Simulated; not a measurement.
# Sc2Si2O7 (Thortveitite): elastic constants, part 4 of 4

The task, for Sc2Si2O7 (Thortveitite): relax the cell, tighten the relaxation for response calculations and compute the elastic constants.

DFT PBEsol, scalar-relativistic, plane waves, PAW.

**6. Elastic constants, atoms relaxed**

Input file input.yaml:

```yaml
crystal:
  lattice:
    - [3.2396154033, -4.2442076734, 0.0120661832]
    - [3.2396154033, 4.2442076734, 0.0120661832]
    - [-1.0465041325, 0.0, 4.5773903776]
  atoms:
    - { symbol: Sc, position: [0.6904611866, 0.3095388134, 0.5] }
    - { symbol: Sc, position: [0.3095388134, 0.6904611866, 0.5] }
    - { symbol: Si, position: [0.2261048655, 0.2261048655, 0.9072971659] }
    - { symbol: Si, position: [0.7738951345, 0.7738951345, 0.0927028341] }
    - { symbol: O, position: [0.0, 0.0, 0.0] }
    - { symbol: O, position: [0.3969130283, 0.3969130283, 0.2214203577] }
    - { symbol: O, position: [0.6030869717, 0.6030869717, 0.7785796423] }
    - { symbol: O, position: [0.0775989173, 0.3952561675, 0.7118780274] }
    - { symbol: O, position: [0.6047438325, 0.9224010827, 0.2881219726] }
    - { symbol: O, position: [0.9224010827, 0.6047438325, 0.2881219726] }
    - { symbol: O, position: [0.3952561675, 0.0775989173, 0.7118780274] }
basis:
  ecutwfc: 420
kpoints:
  mp_grid: { grid: [6, 6, 6] }
hamiltonian:
  xc: pbesol
scf:
  occupations: { method: fixed }
output:
  forces: true
  stress: true
  eigenvalues: true
elastic:
  mode: relaxed_ion
  stencil: two_point
```

Command:

```bash
$ dft run input.yaml --threads 4 --pin off --max-ram 10240MiB --backend cpu --events-out ev --progress --plain --runs-dir out
```

Output:

```text
Warning: RAYON_NUM_THREADS=4 ignored (pool sized by the plan → 4); use --threads N
Engine: dft, aarch64-unknown-linux-gnu
Pseudopotentials: kind: paw
Pseudopotential: Sc, paw, valence charge 11, recommended cutoff 420 eV (normal), Sc.paw
Pseudopotential: Si, paw, valence charge 4, recommended cutoff 420 eV (normal), Si.paw
Pseudopotential: O, paw, valence charge 6, recommended cutoff 420 eV (normal), O.paw
Functional definition: PBEsol
  exchange = pbesol_x
  correlation = pbesol_c
Crystal: 11 atoms, lattice volume = 125.982 Å³
Basis set: ecut = 420 eV, 2441 PW (Γ), exchange–correlation on 72×72×64 points (8 copies of the dense FFT grid, shifted against one another)
Bands: 47, of which v1, the nominal top of the filled ones, is band 36 counted from 1 (35 counted from 0)
Symmetry: 4 space group operations
Space group: C2/m (ITA 12), of the structure as read, at distance tolerance 5.0e-5 Å
k-points: 68 of 216
Non-local potential: Sc, projectors of the file, l = 0: 3, l = 1: 2, l = 2: 3, l = 3: 1
Non-local potential: Si, projectors of the file, l = 0: 2, l = 1: 2, l = 2: 2
Non-local potential: O, projectors of the file, l = 0: 2, l = 1: 2, l = 2: 1
PAW form: soft (Blöchl's): semilocal exchange-correlation on the pseudo side does not see the compensation charge
PAW frozen core: Sc, regenerated for the run's functional, and the local potential with it (the file was generated under x = pbe(κ = 0.804, μ = 0.2195149727645171), c = pbe(β = 0.06672455060314922))
PAW frozen core: Si, regenerated for the run's functional, and the local potential with it (the file was generated under x = pbe(κ = 0.804, μ = 0.2195149727645171), c = pbe(β = 0.06672455060314922))
PAW frozen core: O, regenerated for the run's functional, and the local potential with it (the file was generated under x = pbe(κ = 0.804, μ = 0.2195149727645171), c = pbe(β = 0.06672455060314922))
PAW one-centre angular grid: Sc, 590 points (default); XC on 64 Gauss nodes
PAW one-centre angular grid: Si, 110 points (default); XC on 64 Gauss nodes
PAW one-centre angular grid: O, 110 points (default); XC on 64 Gauss nodes
Initial density: superposition of atomic densities (neutral atoms: chi_scale 0, normalization atom), corrected by the library's trained network
Initial wavefunctions: pseudopotential atomic-orbital guess
Functional: x = pbesol(κ = 0.804, μ = 0.12345679012345678), c = pbesol(β = 0.046)
SCF iter   1: F=—  HF=-9409.478685 eV  |F-HF|=—  |Δ(HF+E_count)|=         —  Δρ=1.43e-2  dr2=2.04e-1  ethr=1.77e-3  ⟨swp⟩=5.0  Hψ=11607  notcnv=0  defer=571
preconditioner: auto → Resta (q_TF=auto, 2.485 Å⁻¹)  ε∞=4.0  [insulator: Δε(μ)=4.250 eV  Ē_g=15.876 eV  n_scr=32 (ndim 8)  ℏωp=27.3 eV  f_vac=0.048  ε∞_Penn≈4.0]
SCF iter   2: F=—  HF=-9409.423644 eV  |F-HF|=—  |Δ(HF+E_count)|=   5.50e-2  Δρ=3.03e-3  dr2=7.60e-3  ethr=2.83e-4  ⟨swp⟩=2.0  Hψ=5313  notcnv=0  defer=609
SCF iter   3: F=—  HF=-9409.422344 eV  |F-HF|=—  |Δ(HF+E_count)|=   1.30e-3  Δρ=1.21e-3  dr2=1.34e-3  ethr=1.06e-5  ⟨swp⟩=2.3  Hψ=4440  notcnv=0  defer=611
SCF iter   4: F=—  HF=-9409.422430 eV  |F-HF|=—  |Δ(HF+E_count)|=   8.67e-5  Δρ=4.53e-4  dr2=2.11e-4  ethr=1.87e-6  ⟨swp⟩=2.0  Hψ=5308  notcnv=0  defer=612
SCF iter   5: F=—  HF=-9409.422453 eV  |F-HF|=—  |Δ(HF+E_count)|=   2.32e-5  Δρ=1.43e-4  dr2=2.46e-5  ethr=2.93e-7  ⟨swp⟩=2.0  Hψ=4762  notcnv=0  defer=336
SCF iter   6: F=—  HF=-9409.422302 eV  |F-HF|=—  |Δ(HF+E_count)|=   1.52e-4  Δρ=3.68e-5  dr2=1.64e-6  ethr=3.42e-8  ⟨swp⟩=2.0  Hψ=4306  notcnv=0  defer=336
SCF iter   7: F=—  HF=-9409.422302 eV  |F-HF|=—  |Δ(HF+E_count)|=   7.05e-7  Δρ=3.14e-5  dr2=9.88e-7  ethr=2.28e-9  ⟨swp⟩=2.0  Hψ=4779  notcnv=0  defer=336
SCF iter   8: F=—  HF=-9409.422302 eV  |F-HF|=—  |Δ(HF+E_count)|=   5.97e-8  Δρ=4.76e-6  dr2=2.65e-8  ethr=1.37e-9  ⟨swp⟩=2.0  Hψ=4572  notcnv=0  defer=336
SCF iter   9: F=—  HF=-9409.422302 eV  |F-HF|=—  |Δ(HF+E_count)|=   2.33e-8  Δρ=1.70e-6  dr2=4.19e-9  ethr=3.68e-11  ⟨swp⟩=2.0  Hψ=5308  notcnv=0  defer=336
SCF iter  10: F=—  HF=-9409.422302 eV  |F-HF|=—  |Δ(HF+E_count)|=   1.37e-9  Δρ=2.45e-7  dr2=8.34e-11  ethr=5.82e-12  ⟨swp⟩=2.0  Hψ=5124  notcnv=0  defer=336
SCF iter  11: F=—  HF=-9409.422302 eV  |F-HF|=—  |Δ(HF+E_count)|=  9.09e-11  Δρ=9.35e-8  dr2=8.50e-12  ethr=1.16e-13 (applied; sched 1.00e-12)  ⟨swp⟩=2.0  Hψ=5172  notcnv=0  defer=336
SCF iter  12: F=—  HF=-9409.422302 eV  |F-HF|=—  |Δ(HF+E_count)|=  1.82e-12  Δρ=6.45e-8  dr2=4.11e-12  ethr=1.18e-14 (applied; sched 1.00e-12)  ⟨swp⟩=2.0  Hψ=5152  notcnv=0  defer=336
SCF iter  13: F=—  HF=-9409.422302 eV  |F-HF|=—  |Δ(HF+E_count)|=  1.82e-12  Δρ=1.56e-8  dr2=2.38e-13  ethr=5.71e-15 (applied; sched 1.00e-12)  ⟨swp⟩=2.0  Hψ=4279  notcnv=0  defer=336
SCF iter  14: F=-9409.422302 eV  HF=-9409.422302 eV  |F-HF|=3.64e-12  |Δ(HF+E_count)|=    0.00e0  Δρ=3.49e-9  dr2=1.56e-14  ethr=1.00e-12  ⟨swp⟩=12.0  Hψ=14599  notcnv=0
SCF 1 converged in 14 iterations: F = -9409.422302 eV  dr2 = 1.56e-14
relax step   1: F+E_penalty+E_count = -9409.42230231 eV  Δ(F+E_penalty+E_count) = +0.000e0 eV  max|allowed force component| = 4.423e-4 eV/Å  Δτ_max = 0.0000 Å  (14 SCF iters, accepted)
[... from here on, the SCF cycles and remarks between the steps are left out, and one step in 2 is shown ...]
relax step   2: F+E_penalty+E_count = -9409.42230232 eV  Δ(F+E_penalty+E_count) = -9.617e-9 eV  max|allowed force component| = 2.697e-4 eV/Å  Δτ_max = 0.0000 Å  (10 SCF iters, accepted)
relax step   4: F+E_penalty+E_count = -9409.42230232 eV  Δ(F+E_penalty+E_count) = -2.201e-10 eV  max|allowed force component| = 2.107e-5 eV/Å  Δτ_max = 0.0000 Å  (7 SCF iters, accepted)
relax step   2: F+E_penalty+E_count = -9409.42167297 eV  Δ(F+E_penalty+E_count) = -1.792e-4 eV  max|allowed force component| = 6.530e-3 eV/Å  Δτ_max = 0.0019 Å  (11 SCF iters, accepted)
relax step   4: F+E_penalty+E_count = -9409.42167699 eV  Δ(F+E_penalty+E_count) = -9.097e-8 eV  max|allowed force component| = 2.906e-4 eV/Å  Δτ_max = 0.0000 Å  (8 SCF iters, accepted)
relax step   6: F+E_penalty+E_count = -9409.42167699 eV  Δ(F+E_penalty+E_count) = +1.306e-9 eV  max|allowed force component| = 7.329e-5 eV/Å  Δτ_max = 0.0000 Å  (7 SCF iters, rejected (line search))
relax step   1: F+E_penalty+E_count = -9409.42163325 eV  Δ(F+E_penalty+E_count) = +0.000e0 eV  max|allowed force component| = 7.568e-2 eV/Å  Δτ_max = 0.0000 Å  (12 SCF iters, accepted)
relax step   3: F+E_penalty+E_count = -9409.42181154 eV  Δ(F+E_penalty+E_count) = -1.197e-5 eV  max|allowed force component| = 1.232e-3 eV/Å  Δτ_max = 0.0005 Å  (10 SCF iters, accepted)
relax step   5: F+E_penalty+E_count = -9409.42181197 eV  Δ(F+E_penalty+E_count) = -2.068e-8 eV  max|allowed force component| = 8.518e-5 eV/Å  Δτ_max = 0.0000 Å  (7 SCF iters, accepted)
relax step   1: F+E_penalty+E_count = -9409.42166337 eV  Δ(F+E_penalty+E_count) = +0.000e0 eV  max|allowed force component| = 4.837e-2 eV/Å  Δτ_max = 0.0000 Å  (12 SCF iters, accepted)
relax step   3: F+E_penalty+E_count = -9409.42187563 eV  Δ(F+E_penalty+E_count) = -1.303e-5 eV  max|allowed force component| = 1.312e-3 eV/Å  Δτ_max = 0.0005 Å  (10 SCF iters, accepted)
relax step   5: F+E_penalty+E_count = -9409.42187614 eV  Δ(F+E_penalty+E_count) = -2.524e-8 eV  max|allowed force component| = 1.323e-4 eV/Å  Δτ_max = 0.0000 Å  (8 SCF iters, accepted)
relax step   7: F+E_penalty+E_count = -9409.42187614 eV  Δ(F+E_penalty+E_count) = -9.168e-10 eV  max|allowed force component| = 1.522e-5 eV/Å  Δτ_max = 0.0000 Å  (8 SCF iters, accepted)
relax step   2: F+E_penalty+E_count = -9409.42180771 eV  Δ(F+E_penalty+E_count) = -2.035e-4 eV  max|allowed force component| = 7.556e-3 eV/Å  Δτ_max = 0.0026 Å  (11 SCF iters, accepted)
relax step   4: F+E_penalty+E_count = -9409.42181285 eV  Δ(F+E_penalty+E_count) = -4.787e-7 eV  max|allowed force component| = 1.793e-3 eV/Å  Δτ_max = 0.0001 Å  (9 SCF iters, accepted)
relax step   6: F+E_penalty+E_count = -9409.42181303 eV  Δ(F+E_penalty+E_count) = -5.070e-9 eV  max|allowed force component| = 7.276e-5 eV/Å  Δτ_max = 0.0000 Å  (7 SCF iters, accepted)
relax step   1: F+E_penalty+E_count = -9409.42175464 eV  Δ(F+E_penalty+E_count) = +0.000e0 eV  max|allowed force component| = 4.427e-2 eV/Å  Δτ_max = 0.0000 Å  (12 SCF iters, accepted)
relax step   3: F+E_penalty+E_count = -9409.42184192 eV  Δ(F+E_penalty+E_count) = -4.900e-6 eV  max|allowed force component| = 1.892e-3 eV/Å  Δτ_max = 0.0003 Å  (9 SCF iters, accepted)
relax step   5: F+E_penalty+E_count = -9409.42184242 eV  Δ(F+E_penalty+E_count) = -4.966e-7 eV  max|allowed force component| = 3.635e-4 eV/Å  Δτ_max = 0.0001 Å  (9 SCF iters, accepted)
relax step   7: F+E_penalty+E_count = -9409.42184243 eV  Δ(F+E_penalty+E_count) = -2.274e-10 eV  max|allowed force component| = 1.880e-5 eV/Å  Δτ_max = 0.0000 Å  (8 SCF iters, accepted)
relax step   2: F+E_penalty+E_count = -9409.42190744 eV  Δ(F+E_penalty+E_count) = -8.526e-5 eV  max|allowed force component| = 4.399e-3 eV/Å  Δτ_max = 0.0011 Å  (11 SCF iters, accepted)
relax step   4: F+E_penalty+E_count = -9409.42190853 eV  Δ(F+E_penalty+E_count) = -5.705e-8 eV  max|allowed force component| = 1.573e-4 eV/Å  Δτ_max = 0.0000 Å  (8 SCF iters, accepted)
relax step   1: F+E_penalty+E_count = -9409.42199449 eV  Δ(F+E_penalty+E_count) = +0.000e0 eV  max|allowed force component| = 5.660e-2 eV/Å  Δτ_max = 0.0000 Å  (12 SCF iters, accepted)
relax step   3: F+E_penalty+E_count = -9409.42210567 eV  Δ(F+E_penalty+E_count) = -1.374e-5 eV  max|allowed force component| = 3.786e-3 eV/Å  Δτ_max = 0.0007 Å  (9 SCF iters, accepted)
relax step   5: F+E_penalty+E_count = -9409.42210890 eV  Δ(F+E_penalty+E_count) = -3.233e-6 eV  max|allowed force component| = 3.578e-4 eV/Å  Δτ_max = 0.0004 Å  (10 SCF iters, accepted)
relax step   7: F+E_penalty+E_count = -9409.42210898 eV  Δ(F+E_penalty+E_count) = -3.040e-8 eV  max|allowed force component| = 9.005e-5 eV/Å  Δτ_max = 0.0001 Å  (8 SCF iters, accepted)
relax step   1: F+E_penalty+E_count = -9409.42199449 eV  Δ(F+E_penalty+E_count) = +0.000e0 eV  max|allowed force component| = 5.660e-2 eV/Å  Δτ_max = 0.0000 Å  (12 SCF iters, accepted)
relax step   3: F+E_penalty+E_count = -9409.42210759 eV  Δ(F+E_penalty+E_count) = -9.274e-5 eV  max|allowed force component| = 2.233e-3 eV/Å  Δτ_max = 0.0020 Å  (11 SCF iters, accepted)
relax step   5: F+E_penalty+E_count = -9409.42210897 eV  Δ(F+E_penalty+E_count) = -7.119e-7 eV  max|allowed force component| = 3.410e-4 eV/Å  Δτ_max = 0.0003 Å  (9 SCF iters, accepted)
relax step   7: F+E_penalty+E_count = -9409.42210898 eV  Δ(F+E_penalty+E_count) = -9.841e-10 eV  max|allowed force component| = 1.796e-5 eV/Å  Δτ_max = 0.0000 Å  (7 SCF iters, accepted)
relax step   2: F+E_penalty+E_count = -9409.42208765 eV  Δ(F+E_penalty+E_count) = -6.081e-5 eV  max|allowed force component| = 6.646e-3 eV/Å  Δτ_max = 0.0010 Å  (11 SCF iters, accepted)
relax step   4: F+E_penalty+E_count = -9409.42209148 eV  Δ(F+E_penalty+E_count) = -3.296e-7 eV  max|allowed force component| = 5.271e-4 eV/Å  Δτ_max = 0.0001 Å  (8 SCF iters, accepted)
relax step   6: F+E_penalty+E_count = -9409.42209150 eV  Δ(F+E_penalty+E_count) = -6.512e-10 eV  max|allowed force component| = 2.912e-5 eV/Å  Δτ_max = 0.0000 Å  (7 SCF iters, accepted)
relax step   2: F+E_penalty+E_count = -9409.42213520 eV  Δ(F+E_penalty+E_count) = -6.415e-5 eV  max|allowed force component| = 1.594e-3 eV/Å  Δτ_max = 0.0012 Å  (11 SCF iters, accepted)
relax step   4: F+E_penalty+E_count = -9409.42213563 eV  Δ(F+E_penalty+E_count) = -3.361e-8 eV  max|allowed force component| = 2.553e-4 eV/Å  Δτ_max = 0.0000 Å  (8 SCF iters, accepted)
relax step   1: F+E_penalty+E_count = -9409.42202229 eV  Δ(F+E_penalty+E_count) = +0.000e0 eV  max|allowed force component| = 1.303e-2 eV/Å  Δτ_max = 0.0000 Å  (12 SCF iters, accepted)
relax step   3: F+E_penalty+E_count = -9409.42206570 eV  Δ(F+E_penalty+E_count) = -3.243e-6 eV  max|allowed force component| = 1.747e-3 eV/Å  Δτ_max = 0.0003 Å  (10 SCF iters, accepted)
relax step   5: F+E_penalty+E_count = -9409.42206646 eV  Δ(F+E_penalty+E_count) = -1.077e-7 eV  max|allowed force component| = 3.876e-5 eV/Å  Δτ_max = 0.0001 Å  (8 SCF iters, accepted)
relax step   2: F+E_penalty+E_count = -9409.42206635 eV  Δ(F+E_penalty+E_count) = -4.406e-5 eV  max|allowed force component| = 8.932e-4 eV/Å  Δτ_max = 0.0013 Å  (10 SCF iters, accepted)
relax step   4: F+E_penalty+E_count = -9409.42206645 eV  Δ(F+E_penalty+E_count) = -1.676e-8 eV  max|allowed force component| = 2.852e-4 eV/Å  Δτ_max = 0.0001 Å  (8 SCF iters, accepted)
relax step   5: F+E_penalty+E_count = -9409.42206647 eV  Δ(F+E_penalty+E_count) = -1.624e-8 eV  max|allowed force component| = 2.327e-5 eV/Å  Δτ_max = 0.0001 Å  (8 SCF iters, accepted)
[... 11 lines left out ...]
SCF 92 converged in 10 iterations: F = -9409.422066 eV  dr2 = 8.21e-16
SCF converged after 10 iterations
Free energy (F): -9409.422302 eV
Harris-Foulkes:  -9409.422302 eV  (|F-HF|=1.82e-12)
Internal energy: -9409.422302 eV  (E = F + TS)
E sigma→0 (E₀):  -9409.422302 eV
Fermi energy:    6.134868 eV
--- Per-component energies (eV) ---
  E_band       = -409.525446
  E_kinetic    = 1855.427569
  E_local      = -4508.692389  (includes V_loc(G=0)·N_el)
  E_nonlocal   = 544.428687
  E_hartree    = 1600.960537
  E_xc         = -834.332435
  E_vxc        = -1016.284460  (∫ρ·V_xc dr)
  E_paw        = -3929.327818  (= ΣΔE_a)
  E_vpaw       = -486.343634  (= ΣTr[D̂ρ^β])
  E_aug_tail   = 0.017708  (compensation charges beyond the density's cutoff)
  E_ewald      = -4138.472347
  E_core_change = 0.568187  (= ΣΔE_core)
  E_smearing   = -0.000000  (= −TS)
  E_closure    = 0.000000  (closes the sum)
  Σ components = -9409.422302   (vs F -9409.422302, Δ=0.00e0)
--- Forces (eV/Å), atoms counted from 1 ---
  atom   1  Sc     0.00000000     0.00000185    -0.00000000
  atom   2  Sc     0.00000000    -0.00000185     0.00000000
  atom   3  Si     0.00001317     0.00000000     0.00001684
  atom   4  Si    -0.00001317    -0.00000000    -0.00001684
  atom   5  O      0.00000000     0.00000000     0.00000000
  atom   6  O      0.00000815    -0.00000000     0.00002106
  atom   7  O     -0.00000815     0.00000000    -0.00002106
  atom   8  O     -0.00001983     0.00001362    -0.00001340
  atom   9  O      0.00001983     0.00001362     0.00001340
  atom  10  O      0.00001983    -0.00001362     0.00001340
  atom  11  O     -0.00001983    -0.00001362    -0.00001340
  max |Σ_I F_I| component: 0.00e0 eV/Å
--- Stress (GPa, compression-positive) ---
       -0.000245      -0.000000      -0.000098
       -0.000000      -0.001383      -0.000000
       -0.000103      -0.000000      -0.001102
  P = ⅓ Tr σ = -0.0009 GPa (-0.009 kbar)
--- Band table (eV; the first three rows and the last of 68) ---
[... 4 lines left out ...]
--- Elastic constants: 6 strain directions × 2 members + reference (group order 4) ---
  dense FFT box of the reference and of every strained cell: 36×36×32
  strains applied: 11, 22, 33, 23, 13, 12; error gains: componentwise 1.00 (the most a stress slope's error grows in a printed constant), spectral 1.00 (1 for all six strains in a standard setting)
  reference relaxed by the batch: 4 steps; max|allowed force component| 4.42e-4 eV/Å at the deck's positions, 2.11e-5 at the last accepted step, 2.11e-5 by the solve of record
  largest displacement 1.7e-5 Å; the constants are those of the deck's cell at these positions:
  atoms:
    - { symbol: Sc, position: [0.6904597426412131, 0.3095402573587869, 0.49999999999999994] }
    - { symbol: Sc, position: [0.3095402573587869, 0.6904597426412131, 0.49999999999999994] }
    - { symbol: Si, position: [0.22610556958474018, 0.22610556958474018, 0.9072978770978948] }
    - { symbol: Si, position: [0.7738944304152596, 0.7738944304152596, 0.09270212290210472] }
    - { symbol: O, position: [-1.74638538296709e-24, -4.0142702607365705e-24, 9.253874977025485e-23] }
    - { symbol: O, position: [0.39691308365081696, 0.39691308365081696, 0.22141963733532236] }
    - { symbol: O, position: [0.603086916349183, 0.603086916349183, 0.7785803626646773] }
    - { symbol: O, position: [0.07760040997406163, 0.3952567845495548, 0.7118751556407346] }
    - { symbol: O, position: [0.6047432154504453, 0.9223995900259383, 0.28812484435926505] }
    - { symbol: O, position: [0.9223995900259383, 0.6047432154504453, 0.28812484435926505] }
    - { symbol: O, position: [0.3952567845495548, 0.07760040997406163, 0.7118751556407346] }
  C = ∂σ_k/∂η_j (tension-positive GPa; Voigt order 11 22 33 23 13 12):
       295.434    110.516    127.016      0.000     -3.224      0.000
       110.411    226.142    135.822      0.000     31.695     -0.000
       126.952    135.883    256.382      0.000     11.580      0.000
        -0.000     -0.000     -0.000     94.200      0.000     14.978
        -3.167     31.742     11.534      0.000     87.472     -0.000
         0.000     -0.000      0.000     14.939     -0.000     63.433
  reference stress σ⁰ (GPa):      0.000      0.001      0.001      0.000      0.000      0.000
  C* (energy form; C + prestress term) asymmetry max|C*_kj − C*_jk| = 1.032e-1 GPa — a small one proves nothing (zero by symmetry where the batch's group is 432, −43m or m−3m); a large one is finite-difference/SCF noise where every solve meets its electron count
  moduli (Voigt/Reuss/Hill, GPa): K = 169.40/164.52/166.96   G = 76.00/69.54/72.77   E = 190.61   ν = 0.310
  mechanically stable: yes (min eigenvalue of sym C = 57.36 GPa)
  strain η (Voigt 11):  stress-route row diagonal C_11 = 295.43 GPa, energy-path curvature d²(F+E_count+ΔE)/dδ²/Ω₀ = 295.75 GPa
         δ    σ_11 (GPa)             F (eV)   n_scf  n_hpsi   n_pw
    -2.000e-3      -0.5928       -9409.4216770      10   53462   2476   relax 7 steps, max|allowed force component| 2.33e-6 eV/Å
     2.000e-3       0.5890       -9409.4218120      10   53442   2486   relax 6 steps, max|allowed force component| 3.78e-5 eV/Å
  strain η (Voigt 22):  stress-route row diagonal C_22 = 226.14 GPa, energy-path curvature d²(F+E_count+ΔE)/dδ²/Ω₀ = 226.50 GPa
         δ    σ_22 (GPa)             F (eV)   n_scf  n_hpsi   n_pw
    -2.000e-3      -0.4512       -9409.4218761      10   53497   2475   relax 7 steps, max|allowed force component| 1.52e-5 eV/Å
     2.000e-3       0.4533       -9409.4218130      10   53504   2484   relax 7 steps, max|allowed force component| 1.58e-5 eV/Å
  strain η (Voigt 33):  stress-route row diagonal C_33 = 256.38 GPa, energy-path curvature d²(F+E_count+ΔE)/dδ²/Ω₀ = 255.63 GPa
         δ    σ_33 (GPa)             F (eV)   n_scf  n_hpsi   n_pw
    -2.000e-3      -0.5132       -9409.4218424      10   53578   2484   relax 7 steps, max|allowed force component| 1.88e-5 eV/Å
     2.000e-3       0.5123       -9409.4219085      10   53534   2486   relax 5 steps, max|allowed force component| 2.18e-5 eV/Å
  strain η (Voigt 23):  stress-route row diagonal C_44 = 94.20 GPa, energy-path curvature d²(F+E_count+ΔE)/dδ²/Ω₀ = 94.18 GPa
         δ    σ_23 (GPa)             F (eV)   n_scf  n_hpsi   n_pw
    -2.000e-3      -0.1884       -9409.4221090      10   88091   2481   relax 8 steps, max|allowed force component| 2.38e-5 eV/Å
     2.000e-3       0.1884       -9409.4221090      10   88026   2481   relax 7 steps, max|allowed force component| 1.80e-5 eV/Å
  strain η (Voigt 13):  stress-route row diagonal C_55 = 87.47 GPa, energy-path curvature d²(F+E_count+ΔE)/dδ²/Ω₀ = 87.42 GPa
         δ    σ_13 (GPa)             F (eV)   n_scf  n_hpsi   n_pw
    -2.000e-3      -0.1747       -9409.4220915      10   53538   2484   relax 6 steps, max|allowed force component| 2.91e-5 eV/Å
     2.000e-3       0.1752       -9409.4221356      10   53365   2482   relax 5 steps, max|allowed force component| 2.01e-5 eV/Å
  strain η (Voigt 12):  stress-route row diagonal C_66 = 63.43 GPa, energy-path curvature d²(F+E_count+ΔE)/dδ²/Ω₀ = 63.65 GPa
         δ    σ_12 (GPa)             F (eV)   n_scf  n_hpsi   n_pw
    -2.000e-3      -0.1269       -9409.4220665      10   88144   2482   relax 5 steps, max|allowed force component| 3.88e-5 eV/Å
     2.000e-3       0.1269       -9409.4220665      10   88214   2482   relax 5 steps, max|allowed force component| 2.33e-5 eV/Å
```

It took 13 min on 4 threads of Arm Neoverse V1, shared host; peak memory 0.81 GiB.

What follows for a polycrystal (Hill averages; density 3.402 g/cm³):

| quantity | value |
| --- | --- |
| bulk modulus B | 167.0 GPa |
| shear modulus G | 72.8 GPa |
| B/G | 2.29 |
| universal anisotropy index | 0.49 |
| sound speeds v_l, v_t | 8809, 4625 m/s |
| Debye temperature Θ | 683 K |

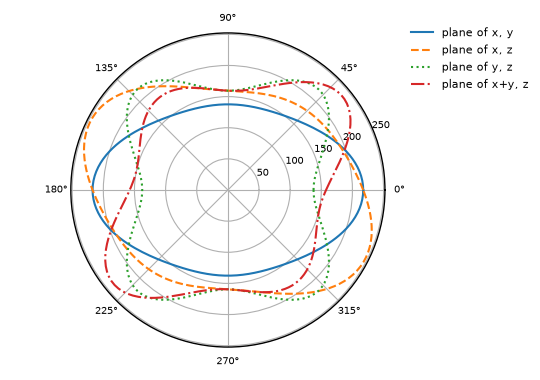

Young's modulus (GPa, as the radius) by direction in planes through the Cartesian axes; the angle runs from the first direction named to the second, and planes that repeat another are left out.

**7. What came out**

What follows sums up all 4 parts. Changes of volume or cell count from the first structure of part 1.

| quantity | value |
| --- | --- |
| relaxed cell (conventional) | a = 6.479 Å, b = 8.488 Å, c = 4.695 Å, α = 90.00°, β = 102.66°, γ = 90.00° |
| space group (0.01 Å) | C2/m (No. 12) |
| volume | 11.45 Å³/atom |
| formation energy (elements from runs with the same settings, not shown) | -3.25 eV/atom |
| C11, C12, C44 (relaxed-ion) | 295, 111, 94 GPa |
| C33, C13, C66 (relaxed-ion) | 256, 127, 63 GPa |
| B, G, E (Hill) (relaxed-ion) | 167, 73, 191 GPa |
| Poisson ratio (relaxed-ion) | 0.31 |
| Debye temperature | 683 K |

What this shows: The cell shrank by 3.0 % in volume on relaxing. That is more than thermal expansion of the reported cell explains. The tensor is positive definite (least eigenvalue 57 GPa), so the crystal resists every homogeneous strain. By Pugh's rule of thumb B/G = 2.29 (over 1.75) points to a ductile solid (a rule drawn from metals; insulators like this are brittle in practice); Young's modulus ranges from about 136 to 253 GPa with direction.
